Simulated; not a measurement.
## Run report: CHAlF₂Si, single-point calculation

- system: CHAlF₂Si
- method: RKS wB97M-V/def2-TZVPP

The geometry comes from this level: PBE0-D4/def2-TZVP.

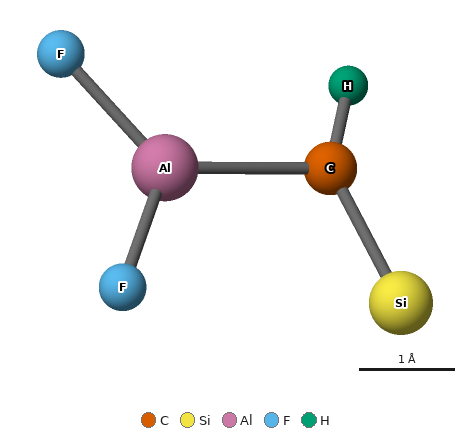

Figure 1. The structure (ball-and-stick view, seen at a tilt). Sticks mark near contacts. Bond lengths as drawn: Al–C 1.91 Å, Al–F 1.64 to 1.65 Å, C–H 1.09 Å and C–Si 1.69 Å.

The input:
```yaml
crystal:
  periodic: [false, false, false]
  atoms:
    - {symbol: C, position_ang: [-0.490393, 0.666604, 0.571198]}
    - {symbol: Si, position_ang: [-1.094483, -0.901002, 0.716217]}
    - {symbol: Al, position_ang: [0.862406, 0.586941, -0.771320]}
    - {symbol: F, position_ang: [1.734916, 1.888310, -1.258616]}
    - {symbol: F, position_ang: [1.183964, -0.861728, -1.491340]}
    - {symbol: H, position_ang: [-0.619247, 1.665090, 0.979132]}
basis:
  gaussian: {orbitals: def2-TZVPP}
hamiltonian: {xc: {name: wB97M-V}}
```

Hardware: 2 threads of Arm Neoverse V2, 23 GiB of memory available, shared host.

Run as:
```bash
dft run in.yaml --threads 2 --pin off --events-out ev --progress --plain --max-ram 4352MiB
```

What the program printed:
```
Functional definition: wB97M-V
  name "wB97M-V"
  cite "Mardirossian & Head-Gordon, J. Chem. Phys. 144, 214110 (2016) doi:10.1063/1.4952647"
  cite "Becke, J. Chem. Phys. 107, 8554 (1997) doi:10.1063/1.475007"
  cite "Vydrov & Van Voorhis, J. Chem. Phys. 133, 244103 (2010) doi:10.1063/1.3521275"
  # Of w^i u^j: cxij and so on, Table III.
  parameter omega = 0.3/bohr
  parameter cx = 0.15
  parameter cx01 = 1.007
  parameter cx10 = 0.259
  parameter css00 = 0.443
  parameter css04 = -1.437
  parameter css10 = -4.535
  parameter css20 = -3.390
  parameter css43 = 4.278
  parameter cos00 = 1.000
  parameter cos10 = 1.358
  parameter cos20 = 2.924
  parameter cos21 = -8.812
  parameter cos60 = -1.390
  parameter cos61 = 9.142
  parameter b = 6.0
  parameter c = 0.01
  gx(w, u) = 1 - cx + cx01*u + cx10*w
  gss(w, u) = css00 + css04*u^4 + css10*w + css20*w^2 + css43*w^4*u^3
  gos(w, u) = cos00 + cos10*w + (cos20 + cos21*u)*w^2 + (cos60 + cos61*u)*w^6
  exchange = spin_sum(e_x_unif_sr(omega)*gx(b97_w, b97_u_x)) + cx*exact_x_sr(omega) + exact_x_lr(omega)
  correlation = spin_sum(e_c_pw_mod_same_spin*gss(b97_w, b97_u_same))
      + integral(e_c_pw_mod_opposite_spin*gos(b97_w_opposite, b97_u_opposite)) + vv10(b, c)
1114 factors; their error is unknown
229 factors; integrals over basis functions are off by at most 1.4e-5 eV
mean field evaluation 1: about -20956.1363 eV, gradient 6.8e1 eV
mean field evaluation 2: about -20953.5802 eV, gradient 7.7e1 eV
mean field evaluation 4: about -20965.1517 eV, gradient 2.4e0 eV
mean field evaluation 8: about -20965.1907 eV, gradient 1.8e-1 eV
mean field evaluation 16: about -20965.1908 eV, gradient 6.3e-5 eV
mean field -20965.19084576 eV, -770.4565528649 hartree, gradient 6.3e-5 eV, S^2 0.000000; 0 other end points of the search recorded, 0 dependent functions left out
reference -20965.19089410 eV, -770.4565546413 hartree; 26, 26 occupied and 165, 165 virtual orbitals, 1114 factors
Total energy: -20965.19089410 eV, -770.4565546413 hartree
```

Results in brief:

| quantity | value |
| --- | --- |
| outcome | converged |
| total energy | −20965.1909 eV |
| SCF solution under orbital rotations | stable |
| wall time | 9.5 s (CPU time 18 s) |
| peak memory | 0.42 GiB |
